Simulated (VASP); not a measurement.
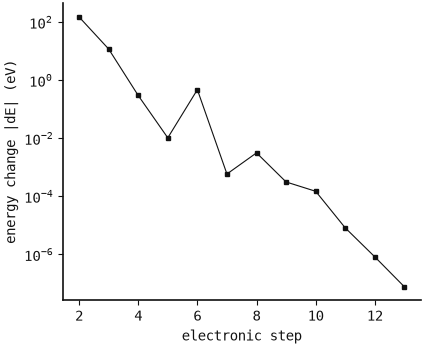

The plot shows the electronic steps of a calculation: energy change |dE|.

PbS (2 atoms in the cell), run with VASP.

INCAR
```
ENCUT = 520.000000
SIGMA = 0.020000
EDIFF = 1.00e-07
GGA = PE
PREC = Accurate
IBRION = -1
ISIF = 2
ISMEAR = -1
NBANDS = 17
NELM = 120
NSW = 0
LASPH = .TRUE.
LCHARG = .FALSE.
LWAVE = .FALSE.
LREAL = .FALSE.
LMAXMIX = 4
```

KPOINTS
```
KPOINTS created by Atomic Simulation Environment
0
Gamma
8 8 8
0 0 0
```

POSCAR
```
Pb S
 1.0000000000000000
     2.0303538912778363    1.1722253656461294    3.5538438819109945
    -2.0303538912778363    1.1722253656461294    3.5538438819109945
     0.0000000000000000   -2.3444507313922589    3.5538438818780098
 Pb  S
   1   1
Cartesian
 -0.0000000000000001 -0.0000000000978137 10.4285097546491734
  0.0000000000000000 -0.0000000000477456  5.0904298886688339
```

Did the calculation converge?

Answer. It converged, after 13 steps. The energy change falls unevenly and jumps up by a factor of two or more twice on the way down, most sharply at step 6 (by a factor of about 50). The jump at step 6 comes where the charge density, held fixed for the first 5 steps, starts to be updated.

Run time: the VASP run behind this (2 atoms in its input) took 28 s (wall time) on one MPI rank of Intel Xeon Platinum 8488C. The command was `mpirun -np 1 vasp_std`. The host was shared with other jobs.
